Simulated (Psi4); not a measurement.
# wB97X-V/cc-pVDZ run of C4H6 (SMILES C#CCC)

What is the energy change on altering one bond length of C4H6 at wB97X-V/cc-pVDZ? 

The calculation is run with Psi4 1.11.

2 further runs of the same task are left out: 2 set aside as unsound or not needed.

**The experiment to reproduce.**

NIST CCCBDB quotes, for the gas: dipole moment 0.78 D.

The results are compared with them further down.

## Step 1: The structure to begin with

C4H6 has 10 atoms, charge 0, and is taken as a singlet. As SMILES, `C#CCC`. The shape is that of a PBE0-D4/def2-TZVP optimisation.

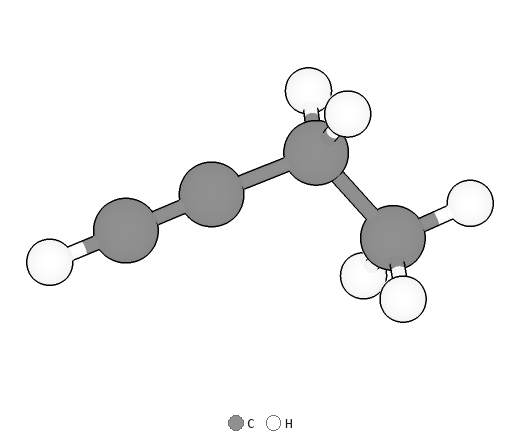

Viewed from a chosen angle; carbon grey, hydrogen white.

## Step 2: A single-point energy at wB97X-V/cc-pVDZ

input.json reads:

```json
{
 "schema_name": "qcschema_input",
 "schema_version": 1,
 "molecule": {
  "schema_name": "qcschema_molecule",
  "schema_version": 2,
  "symbols": ["C", "C", "C", "C", "H", "H", "H", "H", "H", "H"],
  "geometry": [-1.34312284, 3.17513673, -2.61033539, -0.11036001, 1.68066572, -1.42952112, 1.33303171, -0.15057338, 0.02195862, -0.33444373, -1.8705643, 1.628377, -2.42595481, 4.50399214, -3.66130657, 2.47196964, -1.28635547, -1.2799304, 2.67428372, 0.86163952, 1.22966369, 0.82359934, -3.21313912, 2.68350558, -1.44242795, -0.76834375, 2.97342737, -1.64657506, -2.9324581, 0.44416123],
  "molecular_charge": 0,
  "molecular_multiplicity": 1,
  "fix_symmetry": "c1"
 },
 "driver": "energy",
 "model": {
  "method": "wb97x-v",
  "basis": "cc-pVDZ"
 },
 "keywords": {
  "puream": true,
  "e_convergence": 1e-09,
  "d_convergence": 1e-08,
  "scf_type": "pk",
  "dft_radial_points": 99,
  "dft_spherical_points": 590
 }
}
```

Command:

```
$ psi4 --qcschema input.json -n 1 --memory 2200MB
```

stdout:

```text
[...]
  Running in c1 symmetry.
[...]
  Nuclear repulsion =  103.209979327237917
[...]
  Multiplicity = 1
[...]
  Nalpha       = 15
  Nbeta        = 15
[...]
    Number of basis functions: 86
[...]
   @RKS iter   1:  -155.78233566207723   -7.25825e-01   5.67662e-03 DIIS/ADIIS
[...]
   @RKS iter  12:  -155.92391971154308   -1.14539e-11   5.06213e-09 DIIS
[...]
    Orbital Energies [Eh]
    ---------------------
    Doubly Occupied:
       1A    -10.305396     2A    -10.281407     3A    -10.278757
       4A    -10.268877     5A     -0.936391     6A     -0.854309
       7A     -0.767115     8A     -0.637634     9A     -0.578258
      10A     -0.572817    11A     -0.508467    12A     -0.476104
      13A     -0.468379    14A     -0.365984    15A     -0.364388
[...]
  @RKS Final Energy:  -155.92391971154308
   => Energetics <=
    Nuclear Repulsion Energy =            103.2099793272379173
    One-Electron Energy =                -412.1959586816173555
    Two-Electron Energy =                 169.2111276905219768
    DFT Exchange-Correlation Energy =     -16.2678163575683996
    Empirical Dispersion Energy =           0.0000000000000000
    VV10 Nonlocal Energy =                  0.1187483098827701
    Total Energy =                       -155.9239197115430784
[...]
 Multipole Moments:
 ------------------------------------------------------------------------------------
     Multipole            Electronic (a.u.)      Nuclear  (a.u.)        Total (a.u.)
 ------------------------------------------------------------------------------------
 L = 1.  Multiply by 2.5417464519 to convert [e a0] to [Debye]
 Dipole X            :         -0.3774697            0.5010480            0.1235783
 Dipole Y            :          2.9155545           -3.1222669           -0.2067124
 Dipole Z            :         -2.4650787            2.6319592            0.1668806
 Magnitude           :                                                    0.2930030
[...]
```

The result, in JSON:

```text
{
 "driver": "energy",
 "model": {
  "method": "wb97x-v",
  "basis": "cc-pVDZ"
 },
 "success": true,
 "return_result": -155.92391971154308,
 "properties": {
  "calcinfo_nbasis": 86,
  "calcinfo_nmo": 86,
  "calcinfo_nalpha": 15,
  "calcinfo_nbeta": 15,
  "calcinfo_natom": 10,
  "nuclear_repulsion_energy": 103.20997932723792,
  "return_energy": -155.92391971154308,
  "scf_one_electron_energy": -412.19595868161736,
  "scf_two_electron_energy": 169.21112769052198,
  "scf_vv10_energy": 0.11874830988277006,
  "scf_xc_energy": -16.2678163575684,
  "scf_dipole_moment": [0.12357834300389947, -0.20671239209104186, 0.16688056592593536],
  "scf_total_energy": -155.92391971154308,
  "scf_iterations": 12
 }
}
```

It took 5 min on 1 thread of Intel Xeon Platinum 8259CL at 2.50GHz (Skylake/Cascade Lake), shared host; peak memory 1.1 GiB.

## Step 3: The distorted shape at the same level

calc.in reads:

```
memory 2200 mb

molecule {
  0 1
  C     -1.201024     2.248608    -1.828034
  C     -0.548674     1.457768    -1.203174
  C      0.215136     0.488718    -0.435084
  C     -0.667254    -0.421462     0.414996
  H     -1.774034     2.951808    -2.384184
  H      0.817836    -0.112312    -1.124014
  H      0.924896     1.024358     0.204006
  H      0.435830    -1.700320     1.420050
  H     -1.253574     0.161808     1.126766
  H     -1.361604    -0.983392    -0.211664
  symmetry c1
}

set globals {
  basis cc-pVDZ
  puream true
  e_convergence 1e-09
  d_convergence 1e-08
  scf_type pk
  dft_radial_points 99
  dft_spherical_points 590
}

e_tot = energy('wb97x-v')
```

Command:

```
$ psi4 -n 1 calc.in calc.out
```

calc.out:

```text
[...]
  Running in c1 symmetry.
[...]
  Nuclear repulsion =  101.001368518188016
[...]
  Multiplicity = 1
[...]
  Nalpha       = 15
  Nbeta        = 15
[...]
    Number of basis functions: 86
[...]
   @RKS iter   1:  -155.59158242074474   -8.37893e-01   6.15898e-03 DIIS/ADIIS
[...]
   @RKS iter  12:  -155.79390999985210   -2.28511e-11   8.82343e-09 DIIS
[...]
    Orbital Energies [Eh]
    ---------------------
    Doubly Occupied:
       1A    -10.344279     2A    -10.317342     3A    -10.290941
       4A    -10.281269     5A     -0.945729     6A     -0.860261
       7A     -0.761540     8A     -0.647384     9A     -0.584886
      10A     -0.576814    11A     -0.515866    12A     -0.482681
      13A     -0.391520    14A     -0.374694    15A     -0.367168
[...]
  @RKS Final Energy:  -155.79390999985210
   => Energetics <=
    Nuclear Repulsion Energy =            101.0013685181880163
    One-Electron Energy =                -407.4472834569190809
    Two-Electron Energy =                 166.6659333890513039
    DFT Exchange-Correlation Energy =     -16.1326075040516308
    Empirical Dispersion Energy =           0.0000000000000000
    VV10 Nonlocal Energy =                  0.1186790538792730
    Total Energy =                       -155.7939099998521044
[...]
 Multipole Moments:
 ------------------------------------------------------------------------------------
     Multipole            Electronic (a.u.)      Nuclear  (a.u.)        Total (a.u.)
 ------------------------------------------------------------------------------------
 L = 1.  Multiply by 2.5417464519 to convert [e a0] to [Debye]
 Dipole X            :         -1.0115391            0.9092415           -0.1022976
 Dipole Y            :          3.7782774           -3.5955051            0.1827723
 Dipole Z            :         -3.1520666            3.0038771           -0.1481895
 Magnitude           :                                                    0.2565749
[...]
```

Wall time 5 min (1 thread of Intel Xeon Platinum 8259CL at 2.50GHz (Skylake/Cascade Lake), shared host); peak memory 1 GiB.

## Step 4: What came out

Level: wB97X-V/cc-pVDZ.

| quantity | value |
| --- | --- |
| first shape: total energy | -155.92392 Eh |
| first shape: dipole moment | 0.74 D |
| first shape: HOMO energy | -9.92 eV |
| first shape: LUMO energy | 3.64 eV |
| first shape: HOMO–LUMO gap | 13.55 eV |
| distorted shape: total energy | -155.79391 Eh |
| distorted shape: dipole moment | 0.65 D |
| distorted shape: HOMO energy | -9.99 eV |
| distorted shape: LUMO energy | 0.51 eV |
| distorted shape: HOMO–LUMO gap | 10.51 eV |
| energy change with the C4–H8 bond stretched from 1.092 to 1.965 Å | 3.538 eV |

In words: With the C4–H8 bond stretched from 1.092 to 1.965 Å the energy rises by 3.54 eV (341 kJ/mol). The first shape isn't relaxed at this level, so the change isn't measured from a minimum. A restricted reference can't describe the breaking bond well at this length. The measured dipole moment is 0.78 D (NIST CCCBDB); the computed value is 0.04 D (5 %) too low.
